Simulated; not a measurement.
# Structure of Li₂MgGeO₄

Li₂MgGeO₄ (space group Pmn2₁, No. 31), with a = 6.251 Å, b = 5.379 Å and c = 4.903 Å. The picture shows the structure after relaxing cell and atoms with LDA.

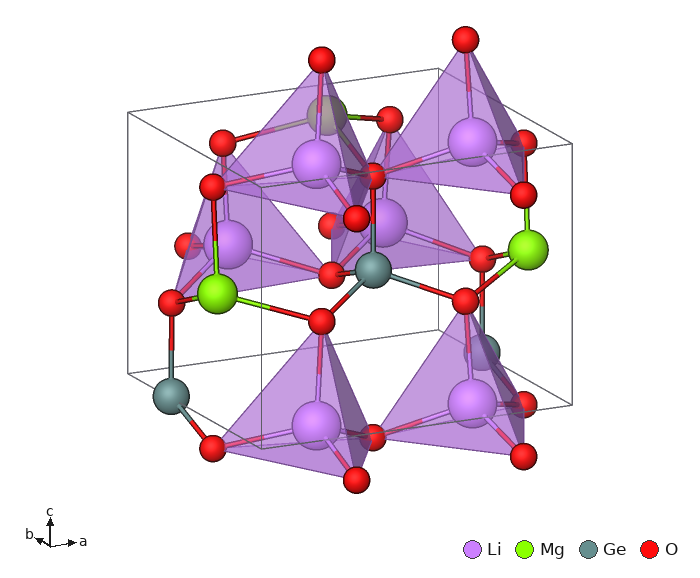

The Li atoms sit inside the shaded polyhedra. The frame is the conventional cell. Atoms beyond the cell are drawn where they complete the neighbours of those inside.

Each Li has four O neighbours, 1.91–1.94 Å away, at the corners of a tetrahedron. Around each Mg lie four O, at the corners of a tetrahedron, 1.95–1.96 Å away. Each Ge has four O neighbours, 1.75–1.76 Å away, at the corners of a tetrahedron. The LiO₄ tetrahedra share corners with one another. No two MgO₄ tetrahedra have an atom in common. Each O is bound to one Ge, two Li and one Mg. Taken together, the bonds run through the whole crystal in three dimensions.

With 2 formula units in a cell of 164.9 Å³ the density is 3.52 g/cm³.

Measured cost: 82 s on 4 threads of Arm Neoverse V1, shared host (cell relaxation, LDA, Li2MgGeO4, 16 atoms, k-mesh 4×4×4, cutoff 420 eV).
